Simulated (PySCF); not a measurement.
# Ethene, chlorotrifluoro- (C₂ClF₃): NMR shifts and electronic excitations in gas and solvents, part 1 of 2

Aim: compute the NMR shifts and electronic excitations of Ethene, chlorotrifluoro- (C₂ClF₃) (`FC(F)=C(F)Cl`), and see what a dielectric continuum does where one was used.

Programs: PySCF 2.14.0, with density-fitted response routines of our own. Each step states its level of theory. These are calculated values for one molecule, in the gas phase or a continuum, unless marked as measured. Atoms count from 0, in the outputs and in this text.

**What was measured.**

From NIST CCCBDB Release 22 (SRD 101), experimental dipoles, for the gas: dipole moment 0.58 D.

The runs below are set against these values where they give the same quantity.

### Step 1. The molecule as given

6 atoms, charge 0, multiplicity 1; geometry from: GFN2-xTB. The atoms were then displaced at random by about 0.01 Å, so the start is not that level's minimum.

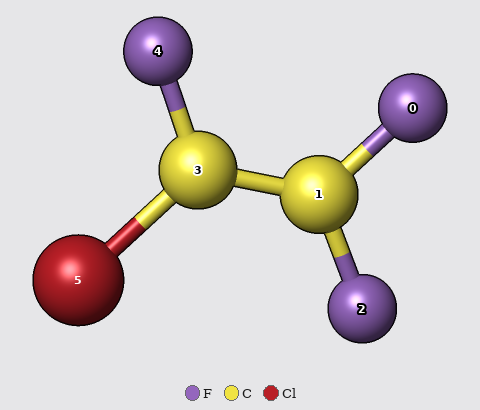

The starting geometry (fluorine purple, carbon yellow, chlorine red), atoms numbered.

### Step 2. Geometry optimisation at PBE0-D3(BJ)/def2-TZVP

The job: settings as JSON, then the geometry in Å.

```
{"job": {"xc": "PBE0", "basis": "def2-TZVP", "d3": "d3bj", "grid": 2, "shake": 0.01, "kind": "geom"}, "charge": 0, "multiplicity": 1}
F      0.604040    -0.741920     1.585570
C      0.205130     0.131030     0.640160
F      0.254290     1.382110     1.058940
C     -0.148870    -0.207670    -0.585670
F     -0.224770    -1.500050    -0.953530
Cl    -0.665660     0.906490    -1.790120
```

Started as:

```console
$ OMP_NUM_THREADS=1 python probes_run.py task.json out
```

The driver reads the jobs from task.json and runs them one after another.

The program printed:

```text
step   0  E = -835.54233903  max force = 0.026044
step   1  E = -835.54124122  max force = 0.022365
step   2  E = -835.54345256  max force = 0.023922
step   3  E = -835.54486112  max force = 0.008363
step   4  E = -835.54498790  max force = 0.002013
step   5  E = -835.54498635  max force = 0.001383
step   6  E = -835.54500584  max force = 0.000256
step   7  E = -835.54500595  max force = 0.000132
optimisation converged
```

It took 2.5 min on 1 thread of Arm Neoverse N1, shared host; peak memory 0.72 GiB.

Relaxation path: (the energy doesn't fall at every step)

```
step  energy from step 0 (eV)  largest force component (eV/Å)
   0                   0.0000                          1.3392
   1                   0.0299                          1.1501
   2                  -0.0303                          1.2301
   3                  -0.0686                          0.4300
   4                  -0.0721                          0.1035
   5                  -0.0720                          0.0711
   6                  -0.0726                          0.0132
   7                  -0.0726                          0.0068
```

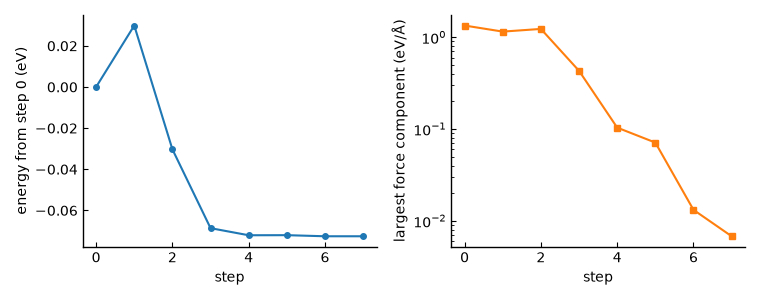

Energy and force, step by step.

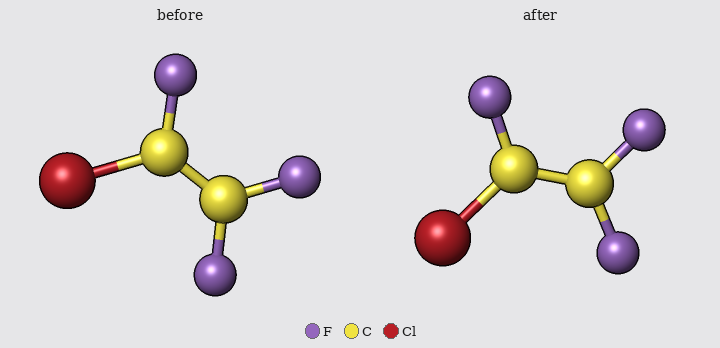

The geometry before (left) and after (right).

Distances of close pairs at the start and the end, largest changes first:

```
  bond  before (Å)  after (Å)  change (Å)
 F0–C1       1.347      1.309      -0.039
C3–Cl5       1.720      1.693      -0.027
 C3–F4       1.346      1.324      -0.022
 C1–F2       1.320      1.307      -0.013
 C1–C3       1.320      1.324      +0.004
```

The next job starts from the end point, and lists it.

```
                         at the end point                value
  point group (found at 0.08 Å tolerance)                   Cs
rotational constants (GHz, main isotopes)  4.538, 2.281, 1.518
                        dipole moment (D)                 0.42
```

### Step 3. Shielding tensors: PBE0/pcSseg-2

The job: settings as JSON, then the geometry in Å.

```
{"job": {"kind": "nmr", "xc": "PBE0", "basis": "pcSseg-2"}, "charge": 0, "multiplicity": 1}
F      0.416404    -1.413990     1.050176
C      0.211861    -0.194073     0.623221
F      0.445143     0.704633     1.542737
C     -0.187994     0.090118    -0.606784
F     -0.403474    -0.880547    -1.481300
Cl    -0.456420     1.663075    -1.172263
```

Level: GIAO PBE0/pcSseg-2 NMR shielding, non-relativistic, gas phase.

The program printed:

```text
coarse grid: 7056 points
cycle   1  E = -835.4589630289  dE =  1.142e+00  |g| = 7.482e-01  |ddm| = 2.006e+00
cycle   2  E = -835.3356353640  dE =  1.233e-01  |g| = 1.162e+00  |ddm| = 7.963e-01
cycle   3  E = -835.5461922191  dE = -2.106e-01  |g| = 6.625e-02  |ddm| = 5.153e-01
cycle   4  E = -835.5466862553  dE = -4.940e-04  |g| = 3.095e-02  |ddm| = 4.151e-02
cycle   5  E = -835.5468349029  dE = -1.486e-04  |g| = 9.736e-03  |ddm| = 2.083e-02
cycle   6  E = -835.5468516055  dE = -1.670e-05  |g| = 2.445e-03  |ddm| = 6.450e-03
cycle   7  E = -835.5468527311  dE = -1.126e-06  |g| = 8.712e-04  |ddm| = 2.360e-03
final grid: 68976 points
cycle   8  E = -835.5460808604  dE = -6.432e-05  |g| = 4.891e-03  |ddm| = 2.125e-02
cycle   9  E = -835.5460791610  dE =  1.699e-06  |g| = 5.395e-03  |ddm| = 4.951e-03
cycle  10  E = -835.5460835870  dE = -4.426e-06  |g| = 1.314e-03  |ddm| = 2.992e-03
cycle  11  E = -835.5460838135  dE = -2.266e-07  |g| = 1.265e-04  |ddm| = 6.268e-04
cycle  12  E = -835.5460838156  dE = -2.045e-09  |g| = 5.747e-05  |ddm| = 1.162e-04
cycle  13  E = -835.5460838161  dE = -5.277e-10  |g| = 2.083e-05  |ddm| = 4.454e-05
converged SCF energy = -835.5460838161

GIAO shielding tensors (ppm)
atom      isotropic    diamagn.    paramagn.     s11        s22        s33       span
  0 F      277.949     466.493    -188.544    248.714    288.978    296.154     47.440
  1 C       21.451     251.237    -229.786    -37.777     42.491     59.640     97.417
  2 F      296.818     466.776    -169.958    274.606    293.238    322.610     48.004
  3 C       48.975     249.394    -200.419     11.615     64.440     70.870     59.254
  4 F      324.616     466.919    -142.303    274.653    324.606    374.590     99.937
  5 Cl     746.536    1146.309    -399.773    606.159    674.643    958.807    352.648
```

Run time: 35 s. Hardware: 1 thread of Arm Neoverse N1, shared host; peak memory 0.84 GiB.

Shifts follow as δ = σ(reference) − σ, with reference shieldings (ppm) from runs at the same level and on the same kind of geometry: 13C TMS 186.0, 19F CFCl3 174.3, 35Cl HCl 946. The references are single molecules in the gas phase, so shifts against H2O, NH3, PH3, H3PO4 or CFCl3 are not on the usual liquid scales and can be off by tens of ppm.

```
atoms                      environment  σ (ppm)  δ (ppm)
   C1  fully substituted alkene carbon     21.5    164.6
   C3  fully substituted alkene carbon     49.0    137.1
   F0                 vinylic fluorine    277.9   -103.6
   F2                 vinylic fluorine    296.8   -122.5
   F4                 vinylic fluorine    324.6   -150.3
  Cl5             chlorine bonded to C      747      199
```

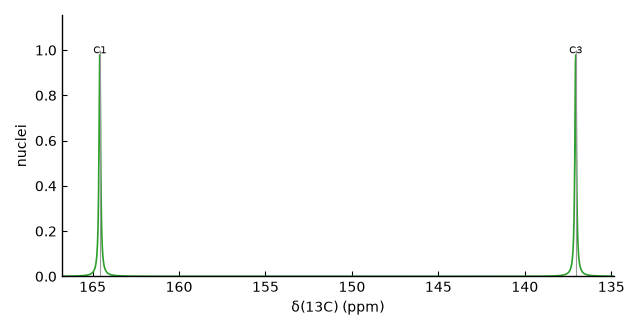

13C lines at the computed shifts, without couplings. Lines are broadened to a width of 0.11 ppm (Lorentzian).

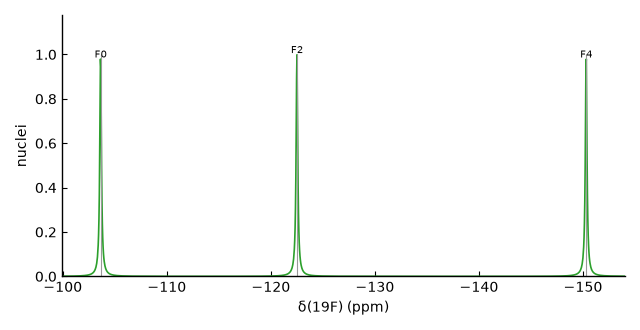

19F lines at the computed shifts, without couplings. Lines are broadened to a width of 0.19 ppm (Lorentzian).

Charges from the same density, by scheme (e):

```
atoms  Mulliken    IAO  Hirshfeld  ESP fit
   F0     -0.21  -0.23      -0.06    -0.13
   C1      0.47   0.52       0.14     0.44
   F2     -0.21  -0.23      -0.06    -0.16
   C3      0.22   0.14       0.04    -0.10
   F4     -0.22  -0.24      -0.07    -0.07
  Cl5     -0.06   0.05       0.01     0.02
```

Mulliken charges:

```
atom  value (e)
  F0      -0.21
  C1       0.47
  F2      -0.21
  C3       0.22
  F4      -0.22
 Cl5      -0.06
```

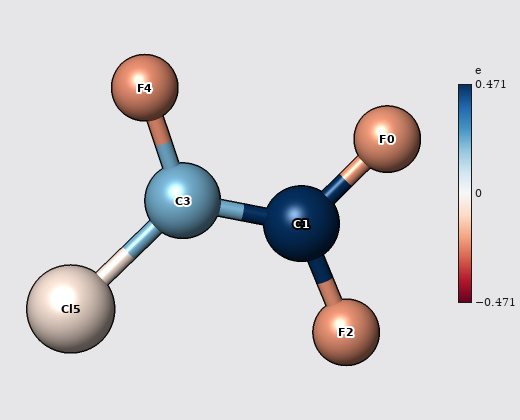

Mulliken charges, as colours on the atoms.

Mayer bond orders: F0–C1 1.02, C1–F2 1.03, C1–C3 1.79, C3–F4 0.97, C3–Cl5 1.09.

The fields below are evaluated on a grid from the run's orbitals.

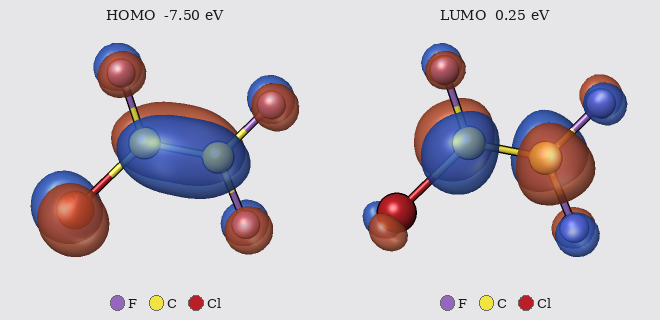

Frontier orbitals at PBE0/pcSseg-2; each surface holds 70 % of the orbital's density, blue and red mark the sign.

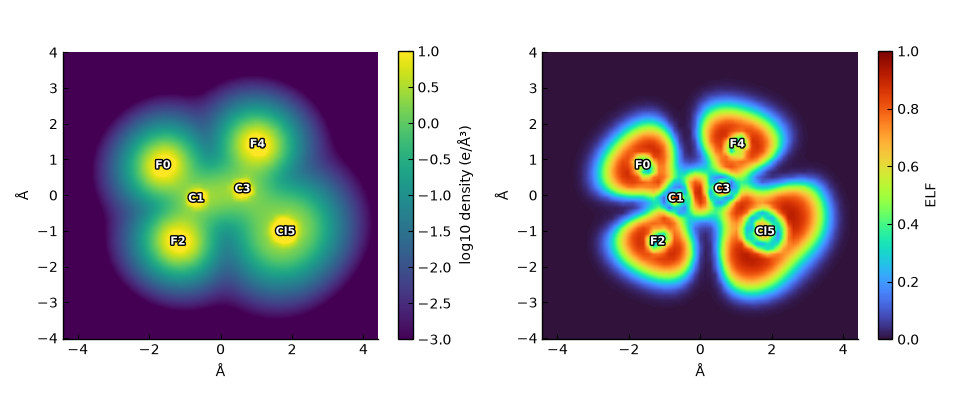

Density (left) and ELF (right) in a plane through or near 6 of the atoms.

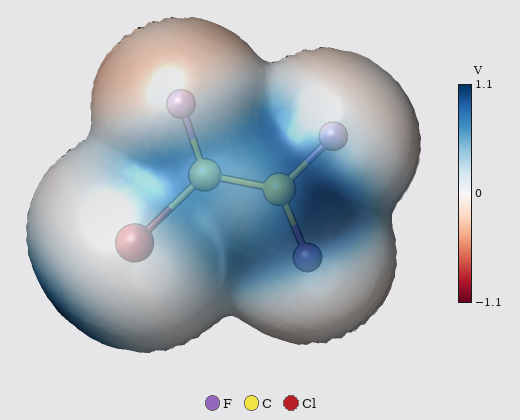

Electrostatic potential on the surface of density 0.002 e/bohr³; red is low, blue high. It runs, from the 1st to the 99th percentile, from -0.28 V near F4 to 1.10 V near C1.

### Step 4. NMR shieldings: KT3/pcSseg-2

Same as in step 3 but for these lines:

```diff
@@ -1,2 +1,2 @@
-{"job": {"kind": "nmr", "xc": "PBE0", "basis": "pcSseg-2"}, "charge": 0, "multiplicity": 1}
+{"job": {"kind": "nmr", "xc": "KT3", "basis": "pcSseg-2", "pop": false}, "charge": 0, "multiplicity": 1}
 F      0.416404    -1.413990     1.050176
```

Level: GIAO KT3/pcSseg-2 NMR shielding, non-relativistic, gas phase.

The program printed:

```text
coarse grid: 7056 points
cycle   1  E = -843.7497785875  dE =  1.100e+00  |g| = 9.619e-01  |ddm| = 2.001e+00
cycle   2  E = -843.3196439829  dE =  4.301e-01  |g| = 1.909e+00  |ddm| = 1.303e+00
cycle   3  E = -843.8772222803  dE = -5.576e-01  |g| = 1.567e-01  |ddm| = 9.687e-01
cycle   4  E = -843.8811947562  dE = -3.972e-03  |g| = 7.875e-02  |ddm| = 1.545e-01
cycle   5  E = -843.8821316895  dE = -9.369e-04  |g| = 2.486e-02  |ddm| = 5.042e-02
cycle   6  E = -843.8822313287  dE = -9.964e-05  |g| = 6.396e-03  |ddm| = 1.792e-02
cycle   7  E = -843.8822369837  dE = -5.655e-06  |g| = 3.319e-03  |ddm| = 6.361e-03
cycle   8  E = -843.8822392292  dE = -2.246e-06  |g| = 9.692e-04  |ddm| = 2.866e-03
final grid: 68976 points
cycle   9  E = -843.8755263084  dE = -2.963e-04  |g| = 4.032e-02  |ddm| = 1.051e-01
cycle  10  E = -843.8750509735  dE =  4.753e-04  |g| = 6.689e-02  |ddm| = 4.587e-02
cycle  11  E = -843.8757159487  dE = -6.650e-04  |g| = 8.252e-03  |ddm| = 3.170e-02
cycle  12  E = -843.8757273679  dE = -1.142e-05  |g| = 1.755e-03  |ddm| = 5.891e-03
cycle  13  E = -843.8757279142  dE = -5.463e-07  |g| = 7.384e-04  |ddm| = 1.507e-03
cycle  14  E = -843.8757280314  dE = -1.171e-07  |g| = 2.046e-04  |ddm| = 6.249e-04
cycle  15  E = -843.8757280395  dE = -8.193e-09  |g| = 7.996e-05  |ddm| = 1.942e-04
cycle  16  E = -843.8757280407  dE = -1.142e-09  |g| = 1.689e-05  |ddm| = 5.224e-05
cycle  17  E = -843.8757280407  dE = -4.957e-11  |g| = 5.998e-06  |ddm| = 1.734e-05
converged SCF energy = -843.8757280407

GIAO shielding tensors (ppm)
atom      isotropic    diamagn.    paramagn.     s11        s22        s33       span
  0 F      264.390     468.378    -203.988    237.356    274.642    281.171     43.815
  1 C       25.590     252.245    -226.655    -21.479     40.436     57.812     79.291
  2 F      284.932     468.672    -183.741    259.553    282.068    313.174     53.621
  3 C       53.492     251.054    -197.561     21.236     60.852     78.388     57.152
  4 F      307.965     468.624    -160.660    261.303    301.041    361.550    100.247
  5 Cl     737.228    1148.350    -411.122    598.729    664.194    948.763    350.034
```

It took 39 s on 1 thread of Arm Neoverse N1, shared host; peak memory 0.69 GiB.

This run: δ C1 157.6, C3 129.7, F0 -118.9, F2 -139.4 ppm.

### Step 5. NMR shieldings: wB97X-D/pcSseg-2

Same as in step 4 but for these lines:

```diff
@@ -1,2 +1,2 @@
-{"job": {"kind": "nmr", "xc": "KT3", "basis": "pcSseg-2", "pop": false}, "charge": 0, "multiplicity": 1}
+{"job": {"kind": "nmr", "xc": "wB97X-D", "basis": "pcSseg-2", "pop": false}, "charge": 0, "multiplicity": 1}
 F      0.416404    -1.413990     1.050176
```

With the program's defaults for keys left out, this is: GIAO wB97X-D/pcSseg-2 NMR shielding, non-relativistic, gas phase.

The program printed:

```text
coarse grid: 7056 points
cycle   1  E = -835.8116985694  dE =  1.231e+00  |g| = 8.807e-01  |ddm| = 1.963e+00
cycle   2  E = -835.7690702026  dE =  4.263e-02  |g| = 1.083e+00  |ddm| = 8.560e-01
cycle   3  E = -835.9468617878  dE = -1.778e-01  |g| = 6.983e-02  |ddm| = 4.477e-01
cycle   4  E = -835.9475058594  dE = -6.441e-04  |g| = 2.561e-02  |ddm| = 5.129e-02
cycle   5  E = -835.9476264377  dE = -1.206e-04  |g| = 8.461e-03  |ddm| = 2.314e-02
cycle   6  E = -835.9476397564  dE = -1.332e-05  |g| = 2.362e-03  |ddm| = 6.515e-03
cycle   7  E = -835.9476408749  dE = -1.118e-06  |g| = 7.641e-04  |ddm| = 2.329e-03
final grid: 68976 points
cycle   8  E = -835.9534897309  dE = -1.929e-04  |g| = 1.071e-02  |ddm| = 3.795e-02
cycle   9  E = -835.9534876405  dE =  2.090e-06  |g| = 1.140e-02  |ddm| = 8.725e-03
cycle  10  E = -835.9535043782  dE = -1.674e-05  |g| = 9.268e-04  |ddm| = 3.961e-03
cycle  11  E = -835.9535045411  dE = -1.629e-07  |g| = 3.103e-04  |ddm| = 7.692e-04
cycle  12  E = -835.9535045614  dE = -2.029e-08  |g| = 8.276e-05  |ddm| = 2.593e-04
cycle  13  E = -835.9535045629  dE = -1.553e-09  |g| = 4.177e-05  |ddm| = 9.281e-05
cycle  14  E = -835.9535045633  dE = -3.411e-10  |g| = 7.052e-06  |ddm| = 3.655e-05
converged SCF energy = -835.9535045633

GIAO shielding tensors (ppm)
atom      isotropic    diamagn.    paramagn.     s11        s22        s33       span
  0 F      283.228     465.957    -182.729    256.086    295.122    298.475     42.389
  1 C       20.514     251.415    -230.901    -41.340     43.423     59.461    100.801
  2 F      301.171     466.258    -165.087    277.830    298.921    326.762     48.932
  3 C       48.035     249.131    -201.096      8.531     65.083     70.491     61.960
  4 F      330.019     466.504    -136.486    281.296    328.848    379.912     98.616
  5 Cl     747.552    1146.543    -398.991    597.575    674.129    970.954    373.379
```

Wall time 37 s (1 thread of Arm Neoverse N1, shared host); peak memory 0.87 GiB.

In short: δ C1 165.8, C3 138.3, F0 -98.3, F2 -116.2 ppm.

### Step 6. NMR shieldings: B97-2/pcSseg-2

Same as in step 5 but for these lines:

```diff
@@ -1,2 +1,2 @@
-{"job": {"kind": "nmr", "xc": "wB97X-D", "basis": "pcSseg-2", "pop": false}, "charge": 0, "multiplicity": 1}
+{"job": {"kind": "nmr", "xc": "B97-2", "basis": "pcSseg-2", "pop": false}, "charge": 0, "multiplicity": 1}
 F      0.416404    -1.413990     1.050176
```

Method: GIAO B97-2/pcSseg-2 NMR shielding, non-relativistic, gas phase.

The program printed:

```text
coarse grid: 7056 points
cycle   1  E = -835.8984113925  dE =  1.132e+00  |g| = 7.976e-01  |ddm| = 2.007e+00
cycle   2  E = -835.7395977788  dE =  1.588e-01  |g| = 1.285e+00  |ddm| = 8.535e-01
cycle   3  E = -835.9952804113  dE = -2.557e-01  |g| = 6.808e-02  |ddm| = 5.635e-01
cycle   4  E = -835.9958249371  dE = -5.445e-04  |g| = 3.647e-02  |ddm| = 4.934e-02
cycle   5  E = -835.9960411028  dE = -2.162e-04  |g| = 9.719e-03  |ddm| = 2.302e-02
cycle   6  E = -835.9960575471  dE = -1.644e-05  |g| = 2.976e-03  |ddm| = 7.095e-03
cycle   7  E = -835.9960591909  dE = -1.644e-06  |g| = 9.731e-04  |ddm| = 2.669e-03
final grid: 68976 points
cycle   8  E = -835.9831407291  dE = -5.904e-05  |g| = 1.267e-02  |ddm| = 3.091e-02
cycle   9  E = -835.9831182910  dE =  2.244e-05  |g| = 1.696e-02  |ddm| = 1.123e-02
cycle  10  E = -835.9831587362  dE = -4.045e-05  |g| = 2.067e-03  |ddm| = 7.242e-03
cycle  11  E = -835.9831594563  dE = -7.200e-07  |g| = 5.081e-04  |ddm| = 1.440e-03
cycle  12  E = -835.9831595105  dE = -5.424e-08  |g| = 1.369e-04  |ddm| = 3.977e-04
cycle  13  E = -835.9831595145  dE = -3.954e-09  |g| = 3.380e-05  |ddm| = 1.078e-04
cycle  14  E = -835.9831595147  dE = -1.842e-10  |g| = 1.258e-05  |ddm| = 2.598e-05
converged SCF energy = -835.9831595147

GIAO shielding tensors (ppm)
atom      isotropic    diamagn.    paramagn.     s11        s22        s33       span
  0 F      278.939     467.033    -188.094    250.229    290.874    295.715     45.487
  1 C       23.064     251.563    -228.500    -33.733     42.837     60.087     93.820
  2 F      297.908     467.306    -169.397    275.541    295.686    322.498     46.957
  3 C       50.020     249.756    -199.736     14.220     64.467     71.372     57.152
  4 F      324.509     467.436    -142.927    277.119    323.465    372.941     95.823
  5 Cl     746.262    1146.882    -400.621    604.783    672.193    961.808    357.025
```

It took 28 s on 1 thread of Arm Neoverse N1, shared host; peak memory 0.79 GiB.

In short: δ C1 162.3, C3 135.4, F0 -103.0, F2 -121.9 ppm.

### Step 7. Nuclear shieldings: WP04/pcSseg-2 in chloroform

Same as in step 6 but for these lines:

```diff
@@ -1,2 +1,2 @@
-{"job": {"kind": "nmr", "xc": "B97-2", "basis": "pcSseg-2", "pop": false}, "charge": 0, "multiplicity": 1}
+{"job": {"kind": "nmr", "xc": "WP04", "basis": "pcSseg-2", "pop": false, "solvent": "chloroform"}, "charge": 0, "multiplicity": 1}
 F      0.416404    -1.413990     1.050176
```

Method: GIAO WP04/pcSseg-2 NMR shielding, non-relativistic, IEF-PCM chloroform.

The program printed:

```text
coarse grid: 7056 points
cycle   1  E = -846.7953075746  dE =  1.120e+00  |g| = 1.187e+00  |ddm| = 2.031e+00
cycle   2  E = -846.3830235207  dE =  4.123e-01  |g| = 2.024e+00  |ddm| = 1.227e+00
cycle   3  E = -846.9788820499  dE = -5.959e-01  |g| = 1.546e-01  |ddm| = 8.690e-01
cycle   4  E = -846.9829695809  dE = -4.088e-03  |g| = 5.960e-02  |ddm| = 1.243e-01
cycle   5  E = -846.9834805795  dE = -5.110e-04  |g| = 2.669e-02  |ddm| = 4.200e-02
cycle   6  E = -846.9836113266  dE = -1.307e-04  |g| = 6.469e-03  |ddm| = 1.772e-02
cycle   7  E = -846.9836188698  dE = -7.543e-06  |g| = 2.450e-03  |ddm| = 5.036e-03
final grid: 68976 points
cycle   8  E = -846.9758715367  dE = -8.442e-05  |g| = 6.180e-03  |ddm| = 2.668e-02
cycle   9  E = -846.9758581020  dE =  1.343e-05  |g| = 1.054e-02  |ddm| = 8.511e-03
cycle  10  E = -846.9758777964  dE = -1.969e-05  |g| = 7.846e-04  |ddm| = 5.729e-03
cycle  11  E = -846.9758778513  dE = -5.490e-08  |g| = 6.256e-04  |ddm| = 8.650e-04
cycle  12  E = -846.9758779336  dE = -8.226e-08  |g| = 1.096e-04  |ddm| = 3.959e-04
cycle  13  E = -846.9758779357  dE = -2.104e-09  |g| = 3.443e-05  |ddm| = 8.175e-05
cycle  14  E = -846.9758779359  dE = -1.744e-10  |g| = 7.943e-06  |ddm| = 2.515e-05
converged SCF energy = -846.9758779359

GIAO shielding tensors (ppm)
atom      isotropic    diamagn.    paramagn.     s11        s22        s33       span
  0 F      276.141     469.519    -193.378    247.480    284.803    296.140     48.660
  1 C        5.523     251.333    -245.810    -53.255     22.344     47.479    100.734
  2 F      294.986     469.721    -174.735    266.869    300.778    317.311     50.441
  3 C       29.251     249.492    -220.241     -5.755     44.492     49.018     54.773
  4 F      316.692     469.999    -153.308    280.073    313.488    356.514     76.441
  5 Cl     689.471    1150.190    -460.719    525.447    583.842    959.122    433.675
```

Run time: 26 s. Hardware: 1 thread of Arm Neoverse N1, shared host; peak memory 0.87 GiB.

This run: δ C1 169.6, C3 145.9, F0 -97.2, F2 -116.0 ppm.

(Continued in part 2 of 2.)
